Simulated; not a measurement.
# Electron–phonon coupling in Cu

Copper (Cu), cubic, space group Fm3̄m (No. 225); a = 3.630 Å. Computed with PBE: phonons by linear response on 6 × 6 × 6 wavevectors and couplings interpolated to a 24 × 24 × 24 mesh, at the computed lattice constants.

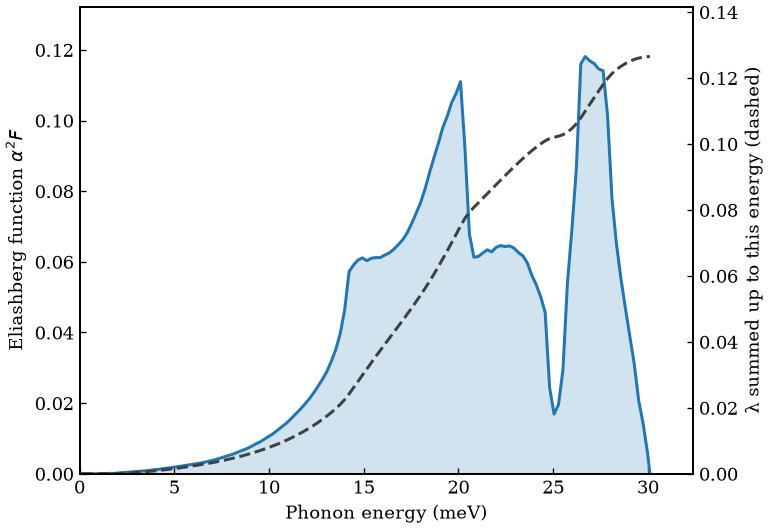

α²F counts the phonons at each energy, weighted by how strongly they scatter electrons at the Fermi level; λ is twice the integral of α²F(ω)/ω. The dashed line ends at λ = 0.13. Half of it comes from phonons under 19.0 meV, although α²F peaks at 26.7 meV: each phonon counts with one over its energy. The logarithmic mean of the phonon energies, weighted by the coupling, is 17.9 meV. Halving the mesh of the coupling within this run changes λ by 2 %, so it is settled no better than that.

Measured cost: 11 min on 4 threads of Arm Neoverse V2, shared host (DFPT phonons and electron-phonon coupling, PBE, Cu, 1 atom, k-mesh 18×18×18, cutoff 420 eV, q-mesh 6×6×6, dense mesh 24×24×24).
